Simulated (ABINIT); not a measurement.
# Optical-spectrum calculation, with input and output: CuO (part 1 of 2)

CuO (Cccm, 4 atoms in the cell), computed with Kohn-Sham DFT of a periodic cell, PBEsol, PseudoDojo NC SR PBEsol v0.4.1 standard, no spin polarisation (ABINIT 10.8.3).

The structure derives from a Materials Project entry.

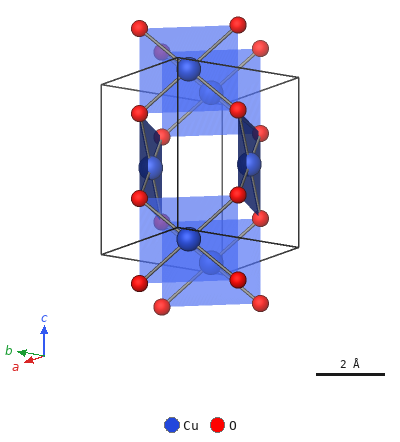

Fig. 1: The input geometry (polyhedral view of the cell 2 times as large as that of the calculation, set on its symmetry axes, seen at an oblique angle; polyhedra are completed across the faces of the cell). An atom can appear more than once, as a periodic image.

## Input file
```
# Datasets
ndtset 3

# Pseudopotentials
pp_dirpath "./"
pseudos "Cu.upf, O.upf"

# Structure
acell 3*1.0
rprim
     3.7623842429    -4.0696196957     0.0000000000
     3.7623842429     4.0696196957     0.0000000000
     0.0000000000     0.0000000000     9.7432918383
ntypat 2
znucl 29 8
natom 4
typat 1 1 2 2
chkprim 0
chksymtnons 0
tolsym 1.0e-6
xred
            1/2            0.0            0.0
            0.0            1/2            1/2
            1/2            1/2            1/4
            1/2            1/2            3/4

# Plane-wave basis
ecut 1142.878222 eV

# k points
ngkpt 10 10 6
nshiftk 1
shiftk 0.0 0.0 0.0
istwfk *1

# Exchange and correlation
ixc -116133

# Bands and occupations
occopt 3
tsmear 0.00183747

# SCF cycle
nstep 80

# Output
iomode 3
prteig 0
prtebands 0

# Dataset 1: ground state
nband1 30
tolvrs1 1.0e-12
prtden1 1
prtwf1 0
kptopt1 1

# Dataset 2: empty bands at fixed density
iscf2 -3
getden2 1
nband2 41
nbdbuf2 4
tolwfr2 1.0e-12
nstep2 120
prtden2 0
kptopt2 1

# Dataset 3: wave functions and velocity matrix elements in the full zone
optdriver3 8
wfk_task3 "wfk_optics_fullbz"
getwfk3 2
nband3 37
kptopt3 1
prtevk3 1
inclvkb3 2
```

## File optic.abi
```
&FILES
 ddkfile_1 = 'runo_DS3_1_EVK.nc',
 ddkfile_2 = 'runo_DS3_2_EVK.nc',
 ddkfile_3 = 'runo_DS3_3_EVK.nc',
 wfkfile = 'runo_DS3_WFK.nc'
/
&PARAMETERS
 broadening = 0.001837,
 domega = 0.002,
 maxomega = 0.8,
 scissor = 0.000000,
 tolerance = 0.002
/
&COMPUTATIONS
 num_lin_comp = 3,
 lin_comp = 11,22,33,
 num_nonlin_comp = 0
/
```

Run on 4 threads of Arm Neoverse V1, 24 GiB of memory available, shared host.

Launch command:
```bash
mpirun --bind-to none -np 4 abinit run.abi > log 2>&1
optic optic.abi > optic.log 2>&1
```

## What the program printed
```
.Version 10.8.3 of ABINIT
 DATASET    1 : space group Cc c m (# 66); Bravais oC (1-face-center ortho.)
================================================================================
 Values of the parameters that define the memory need for DATASET  1.
     intxc =       0    ionmov =       0      iscf =       7    lmnmax =       6
     lnmax =       6     mgfft =      60  mpssoang =       3    mqgrid =    3001
     natom =       4  nloc_mem =       1    nspden =       1   nspinor =       1
    nsppol =       1      nsym =       8    n1xccc =    2501    ntypat =       2
    occopt =       3   xclevel =       2
       mpw =        3908          nfft =       77760          nkpt =         124
================================================================================
================================================================================

 DATASET    2 : space group Cc c m (# 66); Bravais oC (1-face-center ortho.)
================================================================================
 Values of the parameters that define the memory need for DATASET  2.
     intxc =       0    ionmov =       0      iscf =      -3    lmnmax =       6
     lnmax =       6     mgfft =      60  mpssoang =       3    mqgrid =    3001
     natom =       4  nloc_mem =       1    nspden =       1   nspinor =       1
    nsppol =       1      nsym =       8    n1xccc =    2501    ntypat =       2
    occopt =       3   xclevel =       2
       mpw =        3908          nfft =       77760          nkpt =         124
================================================================================
================================================================================

 DATASET    3 : space group Cc c m (# 66); Bravais oC (1-face-center ortho.)
================================================================================
 Values of the parameters that define the memory need for DATASET  3.
     intxc =       0    ionmov =       0      iscf =       7    lmnmax =       6
     lnmax =       6     mgfft =      60  mpssoang =       3    mqgrid =    3001
     natom =       4  nloc_mem =       1    nspden =       1   nspinor =       1
    nsppol =       1      nsym =       8    n1xccc =    2501    ntypat =       2
    occopt =       3   xclevel =       2
       mpw =        3908          nfft =       77760          nkpt =         124
================================================================================
================================================================================

--------------------------------------------------------------------------------
------------- Echo of variables that govern the present computation ------------
--------------------------------------------------------------------------------
 -outvars: echo values of preprocessed input variables --------
            acell      1.0000000000E+00  1.0000000000E+00  1.0000000000E+00 Bohr
              amu      6.35460000E+01  1.59994000E+01
          chkprim           0
      chksymtnons           0
             ecut      4.20000000E+01 Hartree
           getden1          0
           getden2          1
           getden3          0
           getwfk1          0
           getwfk2          0
           getwfk3          2
             iscf1          7
             iscf2         -3
             iscf3          7
                       outvar_i_n : Printing only first  50 k-points.
              ixc     -116133
           jdtset        1    2    3
                       outvar_i_n : Printing only first  50 k-points.
         kptrlatt       10    0    0      0   10    0      0    0    6
          kptrlen      5.54232259E+01
            natom           4
            nband1         30
            nband2         41
            nband3         37
           nbdbuf1          0
           nbdbuf2          4
           nbdbuf3          0
           ndtset           3
            ngfft          36      36      60
             nkpt         124
            nstep1         80
            nstep2        120
            nstep3         80
             nsym           8
           ntypat           2
                       prtocc : prtvol=0, do not print more k-points.
                       prtocc : prtvol=0, do not print more k-points.
                       prtocc : prtvol=0, do not print more k-points.
           occopt           3
        optdriver1          0
        optdriver2          0
        optdriver3          8
           prtden1          1
           prtden2          0
           prtden3          1
        prtebands           0
           prteig           0
           prtevk1          0
           prtevk2          0
           prtevk3          1
            prtwf1          0
            prtwf2          1
            prtwf3          1
            rprim      3.7623842429E+00 -4.0696196957E+00  0.0000000000E+00
                       3.7623842429E+00  4.0696196957E+00  0.0000000000E+00
                       0.0000000000E+00  0.0000000000E+00  9.7432918383E+00
          spgroup          66
           tolsym      1.00000000E-06
           tolvrs1     1.00000000E-12
           tolvrs2     0.00000000E+00
           tolvrs3     0.00000000E+00
           tolwfr1     0.00000000E+00
           tolwfr2     1.00000000E-12
           tolwfr3     0.00000000E+00
           tsmear      1.83747000E-03 Hartree
            typat      1  1  2  2
         wfk_task1          0
         wfk_task2          0
         wfk_task3          7
                       outvars : Printing only first  50 k-points.
           xangst      9.9548399933E-01 -1.0767749993E+00  0.0000000000E+00
                       9.9548399933E-01  1.0767749993E+00  2.5779639983E+00
                       1.9909679987E+00  0.0000000000E+00  1.2889819991E+00
                       1.9909679987E+00  0.0000000000E+00  3.8669459974E+00
            xcart      1.8811921215E+00 -2.0348098479E+00  0.0000000000E+00
                       1.8811921215E+00  2.0348098479E+00  4.8716459191E+00
                       3.7623842429E+00  0.0000000000E+00  2.4358229596E+00
                       3.7623842429E+00  0.0000000000E+00  7.3074688787E+00
             xred      5.0000000000E-01  3.1774148531E-17  0.0000000000E+00
                       3.1774148531E-17  5.0000000000E-01  5.0000000000E-01
                       5.0000000000E-01  5.0000000000E-01  2.5000000000E-01
                       5.0000000000E-01  5.0000000000E-01  7.5000000000E-01
            znucl       29.00000    8.00000

================================================================================

 chkinp: Checking input parameters for consistency, jdtset=   1.

 chkinp: Checking input parameters for consistency, jdtset=   2.

 chkinp: Checking input parameters for consistency, jdtset=   3.

================================================================================
== DATASET  1 ==================================================================

--- !DatasetInfo
iteration_state: {dtset: 1, }
dimensions: {natom: 4, nkpt: 124, mband: 30, nsppol: 1, nspinor: 1, nspden: 1, mpw: 3908, }
cutoff_energies: {ecut:  42.0, pawecutdg:  -1.0, }
electrons: {nelect:   5.00000000E+01, charge:   0.00000000E+00, occopt:   3.00000000E+00, tsmear:   1.83747000E-03, }
meta: {optdriver: 0, ionmov: 0, optcell: 0, iscf: 7, paral_kgb: 0, }
...

 Real(R)+Recip(G) space primitive vectors, cartesian coordinates (Bohr,Bohr^-1):
 R(1)=  3.7623842 -4.0696197  0.0000000  G(1)=  0.1328945 -0.1228616  0.0000000
 R(2)=  3.7623842  4.0696197  0.0000000  G(2)=  0.1328945  0.1228616  0.0000000
 R(3)=  0.0000000  0.0000000  9.7432918  G(3)=  0.0000000  0.0000000  0.1026347
 Unit cell volume ucvol=  2.9836830E+02 bohr^3
 Angles (23,13,12)=  9.00000000E+01  9.00000000E+01  9.44929174E+01 degrees

 getcut: wavevector=  0.0000  0.0000  0.0000  ngfft=  36  36  60
         ecut(hartree)=     42.000   => boxcut(ratio)=   2.11084

--- Pseudopotential description ------------------------------------------------
- pspini: atom type   1  psp file is ./Cu.upf
  29.00000  19.00000  180301                  znucl, zion, pspdat
12 -116133 2 -1 1492                          pspcod,pspxc,lmax,lloc,mmax
     nproj     2     2     2

- pspini: atom type   2  psp file is ./O.upf
   8.00000   6.00000  180301                  znucl, zion, pspdat
12 -116133 2 -1 936                           pspcod,pspxc,lmax,lloc,mmax
     nproj     2     2     1

   2.78639942E+03                                ecore*ucvol(ha*bohr**3)
--------------------------------------------------------------------------------

================================================================================

--- !BeginCycle
iteration_state: {dtset: 1, }
solver: {iscf: 7, nstep: 80, nline: 4, wfoptalg: 0, }
tolerances: {tolvrs: 1.00E-12, }
...

     iter   Etot(hartree)      deltaE(h)  residm     vres2
 ETOT  1  -408.28099644126    -4.083E+02 3.887E-01 8.133E+03
 ETOT  2  -406.08499166919     2.196E+00 2.325E-01 2.473E+04
 ETOT  3  -411.32306929360    -5.238E+00 1.051E-01 1.798E+03
 ETOT  4  -411.61686508966    -2.938E-01 1.230E-01 7.613E+02
 ETOT  5  -411.75810049115    -1.412E-01 6.511E-03 1.999E+02
 ETOT  6  -411.80779740187    -4.970E-02 3.162E-03 1.155E+01
 ETOT  7  -411.81061504690    -2.818E-03 6.965E-04 1.141E+00
 ETOT  8  -411.81092835372    -3.133E-04 9.001E-04 2.173E-02
 ETOT  9  -411.81093407003    -5.716E-06 1.335E-03 1.419E-03
 ETOT 10  -411.81093442495    -3.549E-07 5.501E-04 1.181E-05
 ETOT 11  -411.81093442822    -3.277E-09 1.375E-03 4.593E-07
 ETOT 12  -411.81093442833    -1.077E-10 2.841E-04 3.436E-08
 ETOT 13  -411.81093442835    -1.450E-11 4.954E-04 4.953E-10
 ETOT 14  -411.81093442835    -5.002E-12 3.345E-04 1.552E-12
 ETOT 15  -411.81093442834     1.455E-11 5.102E-04 1.074E-13

 At SCF step   15       vres2   =  1.07E-13 < tolvrs=  1.00E-12 =>converged.

 Cartesian components of stress tensor (hartree/bohr^3)
  sigma(1 1)=  1.97644565E-04  sigma(3 2)=  0.00000000E+00
  sigma(2 2)=  2.55618810E-04  sigma(3 1)=  0.00000000E+00
  sigma(3 3)=  2.97209640E-04  sigma(2 1)=  0.00000000E+00

--- !ResultsGS
iteration_state: {dtset: 1, }
comment   : Summary of ground state results
lattice_vectors:
- [  3.7623842,  -4.0696197,   0.0000000, ]
- [  3.7623842,   4.0696197,   0.0000000, ]
- [  0.0000000,   0.0000000,   9.7432918, ]
lattice_lengths: [   5.54232,    5.54232,    9.74329, ]
lattice_angles: [ 90.000,  90.000,  94.493, ] # degrees, (23, 13, 12)
lattice_volume:   2.9836830E+02
convergence: {deltae:  1.455E-11, res2:  1.074E-13, residm:  5.102E-04, diffor: null, }
etotal    :  -4.11810934E+02
entropy   :   0.00000000E+00
fermie    :   2.20003693E-01
cartesian_stress_tensor: # hartree/bohr^3
- [  1.97644565E-04,   0.00000000E+00,   0.00000000E+00, ]
- [  0.00000000E+00,   2.55618810E-04,   0.00000000E+00, ]
- [  0.00000000E+00,   0.00000000E+00,   2.97209640E-04, ]
pressure_GPa:  -7.3599E+00
xred      :
- [  5.0000E-01,   3.1774E-17,   0.0000E+00, Cu]
- [  3.1774E-17,   5.0000E-01,   5.0000E-01, Cu]
- [  5.0000E-01,   5.0000E-01,   2.5000E-01,  O]
- [  5.0000E-01,   5.0000E-01,   7.5000E-01,  O]
cartesian_forces: # hartree/bohr
- [ -0.00000000E+00,  -0.00000000E+00,   4.04822579E-32, ]
- [ -0.00000000E+00,  -0.00000000E+00,   4.04822579E-32, ]
- [ -0.00000000E+00,  -0.00000000E+00,   4.04822579E-32, ]
- [ -0.00000000E+00,  -0.00000000E+00,  -1.21446774E-31, ]
force_length_stats: {min:   4.04822579E-32, max:   1.21446774E-31, mean:   6.07233868E-32, }
...

 Integrated electronic density in atomic spheres:
```

The ABINIT run behind this (4 atoms in its input) took 5.2 min (wall time) on 4 MPI ranks of Arm Neoverse V1. The machine was shared with other jobs, which can slow a run.
